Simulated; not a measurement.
# C_i (6-fold void) (−2) in a 108-atom cell of SiC (P6_3mc), part 2 of 2

Wanted: the geometry of C_i (6-fold void) at charge −2 in SiC (P6_3mc), and the states that it brings. We take a cell of 108 host atoms with 1 C put in.

Plane-wave PAW DFT, r2SCAN and PBEsol; relaxation and single points of a defect supercell at fixed charge in a uniform background.

So far: The structure; Relaxation, r2SCAN.

### Step 2. Relaxation, r2SCAN (continued)

Level of this step: plane-wave PAW DFT, r2SCAN; relaxation of all atoms of a defect supercell at fixed charge in a uniform background; PAW set soft_1.

Step by step:

```csv
step,energy less that of the first step (eV),largest force component (eV/Å)
1,0.0000,2.6988
2,-3.3510,1.2916
3,-4.5476,0.7830
4,-4.8108,0.3295
5,-4.8036,1.3739
6,-4.8634,0.1948
7,-4.8921,0.3807
8,-4.9130,0.3212
9,-5.1538,2.0929
10,-5.9730,1.5321
11,-6.1195,2.1338
12,-6.6122,1.2163
13,-6.9074,1.7409
14,-7.2444,0.8965
15,-7.2805,0.2934
16,-7.2415,0.6112
17,-7.3011,0.1996
18,-7.2898,0.2503
19,-7.3030,0.1132
20,-7.3041,0.0272
21,-7.3045,0.0087
```

Relaxation steps 5, 16, 18 were tried and not accepted.

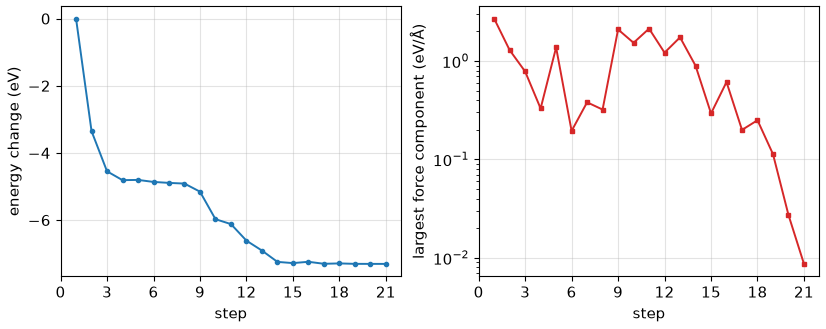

Energy and largest force along the relaxation.

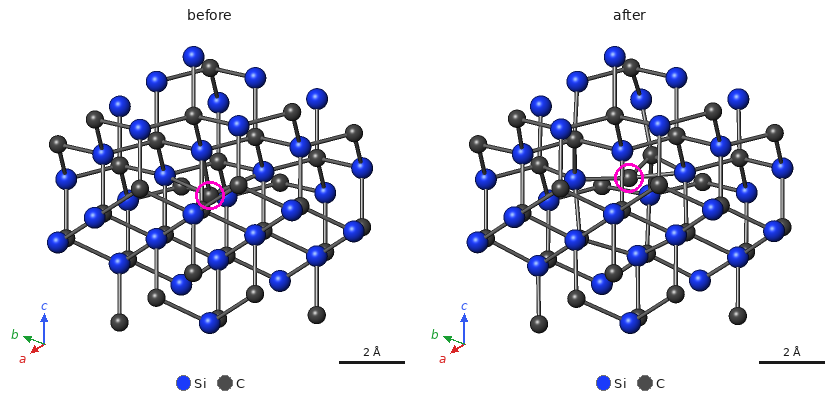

Before and after: the atoms that start within 5 Å of the centre. C109, which moves most, is ringed if it is among them.

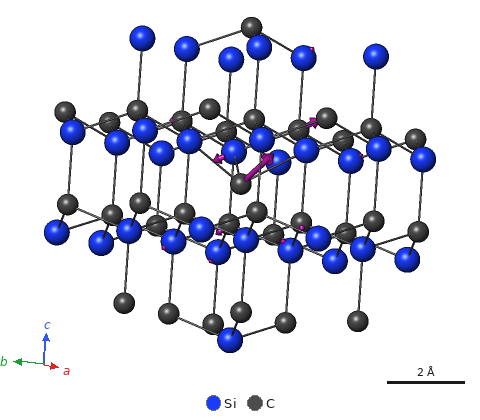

Displacements in the relaxation from the typed sites near the centre, scaled; the longest in the cell stands for 1.46 Å.

The atoms that moved most (Å, from the sites as typed, ahead of the random displacement):

```csv
atom,dx,dy,dz,length
C109,1.102,-0.380,0.877,1.458
C11,0.048,-0.439,0.254,0.510
Si53,-0.037,0.367,-0.189,0.415
C56,-0.024,0.191,-0.167,0.255
Si2,-0.069,0.071,0.098,0.140
Si3,0.029,-0.078,0.103,0.133
Si14,-0.052,0.080,-0.072,0.120
C23,-0.045,0.107,0.002,0.116
```

The largest force component ends at 0.0087 eV/Å, within the tolerance of 0.02 eV/Å. The energy fell by 7.30 eV, counted from the randomly displaced start.

Neighbours of C109 at the end:

```csv
atom,distance (Å)
C11,1.431
Si53,1.689
Si5,1.805
Si2,2.419
Si41,2.484
C56,2.503
C23,2.634
C8,2.655
```

Among the bonds that opened: C11–Si53 1.89 to 2.80 Å.

Among the atoms that came to bonding distance: C11–C109 1.43 Å (from 2.38).

### Step 3. Single point on the relaxed structure

The relaxed structure is kept and the sampling changed to a 2×2×2 shifted mesh. This run also reports how far each state near the gap is spread, and the spin density at the nuclei.

The sampling is now a 2×2×2 shifted mesh.

Contents of qm2_M2.point/input.yaml:

```yaml
crystal:
  checkpoint: "../qm2_M2.relax.run"
  host: checkpoint
total_charge: -2
basis:
  ecutwfc: 500
  xc_grid: 2
hamiltonian:
  xc: r2scan
  pseudopotentials: { kind: paw, paw: { folder: soft_1 } }
kpoints:
  mp_grid: { grid: [2, 2, 2], shift: [0.5, 0.5, 0.5] }
magnetization:
  spin_polarized: true
  initial_magnetization: 2
  spin_locking: { lock_magnetization: hard }
scf:
  occupations: { method: fermi_dirac, width: 0.01 }
  max_iter: 80
output:
  forces: true
  eigenvalues: true
  charged_corrections:
    epsilon: [7.09, 7.09, 7.35]
    static_epsilon: [10.43, 10.43, 10.95]
    defect_position: [0.111111, 0.222222, 0.437048]
  eigenstates: { localisation: true }
  populations: true
  efg: {}
checkpoint:
  read: "../qm2_M2.relax.run"
  write: "../qm2_M2.point.run"
  compress: false
  write_wavefunctions: false
  write_every: 100000
```

Command:

```sh
> dft run input.yaml --threads 4 --pin off --max-ram 15073MiB --backend cpu --events-out ev --progress --plain --runs-dir out
```

Numbers of over 12 decimals in the logs are rounded to 6 here.

What it wrote:

```text
[...]
crystal.checkpoint: the structure is that of <dir>, a `relax` run, at its step 21: its result, under r2scan at a charge of -2 e; 109 atoms read, 0 with a starting moment; crystal.structure_sha256 for this input is
[...]
Crystal: 109 atoms, lattice volume = 1116.095 Å³
Basis set: ecut = 500 eV, 28399 PW (Γ), exchange–correlation on 144×144×240 points (8 copies of the dense FFT grid, shifted against one another)
Bands: 329, of which v1, the nominal top of the filled ones, is band 219 counted from 1 (218 counted from 0)
Symmetry: 1 space group operations
[...]
k-points: 4 of 8 (time reversal used)
[...]
Stability of the state it starts from, as read at its close in the collinear treatment: not read, because the mixer in use, unlike msr1, does not test its closes by its own steps (another_mixer); its run was given moments
Starting moments: Σ|m| = 2 μB on 109 of 109 sites; this step starts from the density that it was given
[...]
SCF iter  12: F=-48352.983166 eV  HF=-48352.983166 eV  |F-HF|=2.82e-9  |Δ(HF+E_count)|=   1.56e-9  Δρ=6.72e-7 (↑6.64e-7 ↓6.72e-7)  dr2=1.37e-8  dr2_τ=5.81e-11  dr2_m=1.95e-10  M=2.000 μB ∫|m|=2.143 μB  ethr=8.42e-12  ⟨swp⟩=3.0  Hψ=5737  notcnv=0
SCF 1 converged in 12 iterations: F = -48352.983166 eV  dr2 = 1.37e-8
[...]
this state was not tested for a lower state beside it, because the mixer in use, unlike msr1, does not test its closes by its own steps (another_mixer; see scf.mixing.algorithm and scf.lower_state_search)
SCF converged after 12 iterations
Magnetization: 2.0000 μB (220.0000 up, 218.0000 down)
Absolute magnetization: 2.1477 μB (∫|ρ↑−ρ↓|, with the PAW one-centre terms)
[...]
Per-site moments (μB) at R_I (Å): [(0.00153101, 0.775591), (0.00714525, 0.782699), (0.015670, 0.732124), [... 106 left out ...]
Free energy (F): -48352.983166 eV
[...]
Internal energy: -48352.979003 eV  (E = F + TS)
E sigma→0 (E₀):  -48352.981085 eV
Entropy (-TS):   -0.004163 eV (-0.038 meV/atom)
Fermi energy:    12.112701 (↑ 12.242269, ↓ 11.581299) eV
[...]
--- Forces (eV/Å), atoms counted from 1 ---
  atom   1  Si     0.08098523    -0.04626030     0.04483922
  atom   2  Si    -0.10180872     0.07784673     0.04227237
  [... 2 atoms left out ...]
  atom   5  Si    -0.11560557    -0.14399354    -0.02056131
  [... 2 atoms left out ...]
  atom   8  C      0.21222816     0.01482794     0.11494927
  [... 8 atoms left out ...]
  atom  17  Si     0.07105059     0.01047530     0.05745860
  [... 2 atoms left out ...]
  atom  20  C      0.09723587    -0.06410135    -0.03500596
  [... 32 atoms left out ...]
  atom  53  Si     0.08804218     0.30294166    -0.08072488
  [... 2 atoms left out ...]
  atom  56  C      0.09477899    -0.12602016     0.00374385
  [... 17 atoms left out ...]
  atom  74  Si    -0.02910102     0.04506486     0.00906130
  [... 8 atoms left out ...]
  atom  83  C      0.00456050     0.05930325    -0.08248378
  [... 25 atoms left out ...]
  atom 109  C      0.32586557    -0.19277206     0.30322981
  max |Σ_I F_I| component: 1.88e-2 eV/Å
--- PAW observables at the nuclei: V_zz in 10²¹ V/m², potentials from the cell's mean, atoms counted from 1 ---
  [... 2 lines on atoms farther from the defect left out ...]
  atom   2  Si V_zz =    +2.070401   η = 0.4020   by run symmetry: allowed
            electrostatic potential = -1361.391719 V   contact ρ = 12850.972902 e/Å³   contact ρ_s (e/Å³): all electrons -0.043178, valence -0.039269
  [... 4 lines on atoms farther from the defect left out ...]
  atom   5  Si V_zz =    -2.838726   η = 0.3472   by run symmetry: allowed
[...]
atom   8  C  V_zz =    -0.556179   η = 0.8611   by run symmetry: allowed
[...]
atom  17  Si V_zz =    +0.813269   η = 0.4541   by run symmetry: allowed
[...]
atom  20  C  V_zz =    +0.233417   η = 0.3140   by run symmetry: allowed
[...]
atom  53  Si V_zz =    -4.063964   η = 0.1061   by run symmetry: allowed
[...]
atom  56  C  V_zz =    +1.104014   η = 0.7554   by run symmetry: allowed
[...]
atom  74  Si V_zz =    -0.855996   η = 0.3043   by run symmetry: allowed
[...]
atom  83  C  V_zz =    -0.355660   η = 0.3074   by run symmetry: allowed
[...]
atom 109  C  V_zz =    +3.660530   η = 0.7057   by run symmetry: allowed
[...]
F Makov-Payne    = n/a  (the rows are of the electrons' constant alone; dft place-levels tells what screens the charge)
[...]
--- Band table (eV; the first three rows and the last of 8) ---
[...]
[... further k-points left out ...]
--- Löwdin populations: 109 sites ---
  site symbol       q [e]    m [muB]
     0     Si      2.9497     0.0056
     1     Si      2.9606     0.0283
  [... 2 atoms left out ...]
     4     Si      2.8649    -0.0083
  [... 2 atoms left out ...]
     7      C      4.9898     0.0216
  [... 8 atoms left out ...]
    16     Si      2.9488     0.0052
  [... 2 atoms left out ...]
    19      C      4.9867     0.0047
  [... 32 atoms left out ...]
    52     Si      2.9499    -0.0177
  [... 2 atoms left out ...]
    55      C      4.9765     0.0453
  [... 17 atoms left out ...]
    73     Si      2.9467     0.0115
  [... 8 atoms left out ...]
    82      C      4.9809     0.0132
  [... 25 atoms left out ...]
   108      C      4.6237     0.6245
  spilling = 0.010844 (of n_electrons = 438.000000)
```

Wall time 8.4 min (4 threads of Arm Neoverse V2, shared host); peak memory 9.1 GiB; 31 min of CPU time.

Under r2SCAN at a 2×2×2 shifted mesh the largest force component on this structure is 0.33 eV/Å, so it isn't at rest in these settings.

From eigenstates.tsv, first k-point; energies on the run's zero. The participation number counts the atoms that a state is spread over, of 109; bands count from 0.

```csv
spin,band,energy (eV),occupation,participation,largest share on,share
down,212,8.932,1.00,76.9,C69,0.02
down,213,8.963,1.00,69.7,C10,0.04
down,214,9.037,1.00,73.0,C8,0.03
down,215,9.161,1.00,73.8,C109,0.04
down,216,9.335,1.00,18.2,C109,0.14
down,217,11.167,1.00,8.1,C11,0.24
down,218,12.095,0.00,17.4,C109,0.22
down,219,12.323,0.00,90.0,Si52,0.02
down,220,12.453,0.00,81.7,C109,0.05
down,221,12.608,0.00,96.4,Si63,0.02
down,222,12.729,0.00,84.1,C109,0.05
up,214,9.010,1.00,73.8,C8,0.03
up,215,9.116,1.00,45.0,C109,0.08
up,216,9.234,1.00,38.5,C109,0.07
up,217,10.864,1.00,6.5,C109,0.36
up,218,11.038,1.00,8.1,C11,0.24
up,219,12.224,0.86,87.2,Si52,0.02
up,220,12.356,0.00,97.1,Si64,0.02
up,221,12.550,0.00,92.7,Si63,0.02
up,222,12.613,0.00,92.4,Si15,0.02
up,223,12.898,0.00,101.4,Si63,0.02
up,224,13.287,0.00,95.1,Si53,0.03
```

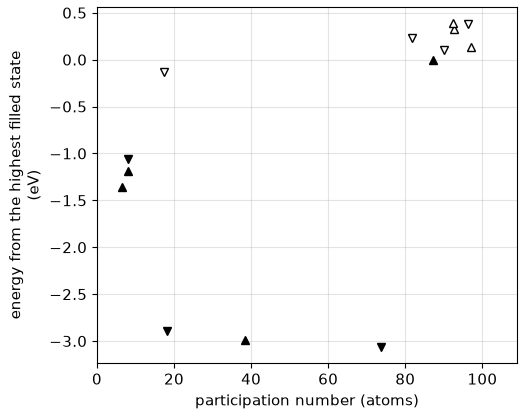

States next to the filling edge at the first k-point: energy against spread. Filled marks are occupied, open marks empty; triangles up and down are the spins.

Löwdin populations of the atoms near the centre, and their excess over far atoms of the same element, which can also hold differences between inequivalent host sites (the log counts sites from 0):

```csv
atom,distance from the centre (Å),electrons,excess
C109,1.46,4.624,-0.364
Si17,1.99,2.949,-0.009
Si5,2.00,2.865,-0.092
C20,2.04,4.987,-0.001
C8,2.08,4.990,0.002
Si53,2.10,2.950,-0.007
C56,2.17,4.977,-0.012
Si2,2.24,2.961,0.003
```

The largest moments in the atoms' spheres: C109 0.22, C23 0.04, C56 0.03, C11 0.02, C35 0.02, Si3 0.02 μB.

Isotropic hyperfine couplings from the contact spin densities (Fermi contact term with core polarisation, no dipolar part), the largest:

```csv
atom,isotope,distance from the centre (Å),contact spin density (e/Å³),A (MHz)
Si41,29Si,3.75,0.772,-50.8
Si3,29Si,4.02,0.753,-49.6
C109,13C,1.46,0.529,44.0
C23,13C,2.46,0.312,26.0
C56,13C,2.17,0.226,18.9
C35,13C,4.92,0.171,14.3
C70,13C,5.84,0.170,14.1
C36,13C,6.72,0.165,13.8
C96,13C,8.03,0.163,13.6
C82,13C,3.91,0.155,12.9
```

### Step 4. Single point on the relaxed structure, PBEsol

PBEsol on the same structure is run to see how far the result rests on the functional, though not on the errors that semilocal functionals share. This run also reports how far each state near the gap is spread, and the spin density at the nuclei.

qm2_M2.pbesol/input.yaml, as its differences from qm2_M2.point/input.yaml of step 3:

```diff
@@ -5,7 +5,7 @@
 basis:
-  ecutwfc: 500
+  ecutwfc: 420
   xc_grid: 2
 hamiltonian:
-  xc: r2scan
-  pseudopotentials: { kind: paw, paw: { folder: soft_1 } }
+  xc: pbesol
+  pseudopotentials: { kind: paw, paw: { folder: soft_1 }, xc_functional: pbe }
 kpoints:
@@ -30,4 +30,3 @@
 checkpoint:
-  read: "../qm2_M2.relax.run"
-  write: "../qm2_M2.point.run"
+  write: "../qm2_M2.pbesol.run"
   compress: false
```

What it wrote:

```text
[...]
Crystal: 109 atoms, lattice volume = 1116.095 Å³
Basis set: ecut = 420 eV, 21747 PW (Γ), exchange–correlation on 128×128×216 points (8 copies of the dense FFT grid, shifted against one another)
Bands: 329, of which v1, the nominal top of the filled ones, is band 219 counted from 1 (218 counted from 0)
Symmetry: 1 space group operations
[...]
k-points: 4 of 8 (time reversal used)
[...]
Starting moments: Σ|m| = 2 μB on 1 of 109 sites
[...]
SCF iter   1: F=—  HF=-47219.154047 eV  |F-HF|=—  |Δ(HF+E_count)|=         —  Δρ=7.33e-2 (↑7.21e-2 ↓7.33e-2)  dr2=2.87e2  dr2_m=4.94e-1  M=2.000 μB ∫|m|=2.086 μB  β_m=0.30  ethr=3.10e-3  ⟨swp⟩=6.0  Hψ=12120  notcnv=0  defer=646
[...]
atom  83  C  V_zz =    -0.294218   η = 0.3569   by run symmetry: allowed
[...]
atom 109  C  V_zz =    +3.587890   η = 0.6112   by run symmetry: allowed
[...]
--- Band table (eV; the first three rows and the last of 8) ---
[...]
[... further k-points left out ...]
--- Löwdin populations: 109 sites ---
  site symbol       q [e]    m [muB]
     0     Si      3.0166     0.0064
     1     Si      3.0276     0.0326
[...]
4     Si      2.9308    -0.0027
[...]
7      C      4.9275     0.0208
[...]
16     Si      3.0160     0.0070
[...]
19      C      4.9264     0.0065
[...]
52     Si      3.0132    -0.0075
  [... 2 atoms left out ...]
    55      C      4.9145     0.0433
  [... 17 atoms left out ...]
    73     Si      3.0136     0.0116
  [... 8 atoms left out ...]
    82      C      4.9195     0.0132
  [... 25 atoms left out ...]
   108      C      4.5882     0.5466
  spilling = 0.010285 (of n_electrons = 438.000000)
[key lines of the parts left out:]
SCF converged after 12 iterations
Magnetization: 2.0000 μB (220.0000 up, 218.0000 down)
Free energy (F): -47127.486531 eV
Fermi energy:    11.645933 (↑ 11.836075, ↓ 11.247347) eV
```

Elapsed: 6 min, on 4 threads; peak memory 6.9 GiB; 22 min of CPU time.

Under PBEsol at a 2×2×2 shifted mesh the largest force component on this structure is 0.72 eV/Å, so it isn't at rest in these settings.

The largest moments in the atoms' spheres: C109 0.19, C23 0.04, C11 0.03, C56 0.03, C35 0.02, Si41 0.02 μB.

Isotropic hyperfine couplings from the contact spin densities (Fermi contact term with core polarisation, no dipolar part), the largest:

```csv
atom,isotope,distance from the centre (Å),contact spin density (e/Å³),A (MHz)
Si41,29Si,3.75,0.688,-45.3
Si3,29Si,4.02,0.677,-44.6
C23,13C,2.46,0.271,22.6
C109,13C,1.46,0.240,20.0
C56,13C,2.17,0.183,15.2
```

From the caveats of place-levels on the r2SCAN run of this state at a 2×2×2 shifted mesh, each cut to its opening words:

- charge −2 (2 μB): it parts from the run at its places by a charge that spreads by about 1.9 Å along one vector (1.4 Å or more is wide), by the spins about the atoms, where the [...]
- charge −2 (2 μB): its alignment with the host at atomic sites is doubtful: the mean over the far sites moves by -0.1351 eV from their farther parts to their nearer, more than [...]
- charge −2 (2 μB): the host's ions (past the first shell or, of a walk that freed a part, those that it held) aren't shown at rest: they stand up to 0.140 Å off their sites, 0.81 [...]
- charge −2 (2 μB): its sublattices stand up to 0.0340 Å off the host's, which by the two runs' forces adds about +0.04 eV to its energy against the host's, and moves the band [...]
- charge −2 (2 μB): its moments are held at its close (magnetization.spin_locking), by a field of 0.124 eV a Bohr magneton, and its energy and levels are of the state that this [...]
- charge −2 (2 μB): flagged: stability check not made

### Step 5. What came out

```
charge                                                                 : −2
total moment                                                           : 2.00 μB, locked in the input
energy over the lowest state of this charge, uncorrected               : 0.39 eV
energy gained in the first finished relaxation of this state as set up : 7.30 eV, from the start as set up
largest displacement from the places given at the start (r2SCAN)       : 1.46 Å
neighbours of C109 (r2SCAN)                                            : C 1.43, Si 1.69, Si 1.81, Si 2.42, Si 2.48, C 2.50 Å
states at the filling edge (r2SCAN, 2×2×2 shifted mesh)                : filled in part
states at the filling edge (PBEsol, 2×2×2 shifted mesh)                : filled in part
```

In words: At charge −2 the cell relaxes by 7.30 eV from its start (a figure that depends in part on that start) in its first finished relaxation; after the last one (r2SCAN) atoms stand up to 1.46 Å from the places given at the start. place-levels (r2SCAN) holds charge −2 at 0 μB (lowest) and 2 μB (0.26 eV over the lowest), and puts (−1/−2) at 2.59 eV (with band filling) (no change of the lowest state) and (−2/−3) at 2.37 eV (with band filling) (no change of the lowest state) above the valence top, with a gap of 2.37 eV. Another run of this charge, with another spin or start, lies 0.39 eV lower under r2SCAN at a 2×2×2 shifted mesh, so this is not the ground state. The energy fell by 7.304 eV from the randomly displaced start; against the sites as typed, C109 ends farthest off, by 1.46 Å. C109 ends 1.46 Å from where it was put, so the defect's name tells the start alone. Under r2SCAN at a 2×2×2 shifted mesh the largest force component on this structure is 0.33 eV/Å, so it isn't at rest in these settings. Under r2SCAN at a 2×2×2 shifted mesh, some levels at the filling edge are filled in part, under a smearing of 0.01 eV. Under r2SCAN the spin or a carrier reads as spread out; as far as it is, those hyperfine couplings shrink as the cell grows and aren't those of a centre alone. Under PBEsol at a 2×2×2 shifted mesh, some levels at the filling edge are filled in part, under a smearing of 0.01 eV. Limits (r2SCAN results): r2SCAN makes the gap too small and tends to spread out bound carriers; force components of up to 0.33 eV/Å remain in a run at the final settings.

[Logs are printed without paths, hosts, clocks, repeated set-up lines and the standing remarks that a program may print on its own settings, such as how far it seeks lower states.]

[Hosts, paths, dates, database ids (printed as entryN), source tags and the programs' standing remarks are cut or masked in the printed files.]

[A defect's name tells the site on which it was built; relaxed atoms can leave that site.]

[For some hosts the program warned that the k-mesh of the response run may be too coarse for force constants and the static dielectric constant; such warnings are not shown here.]
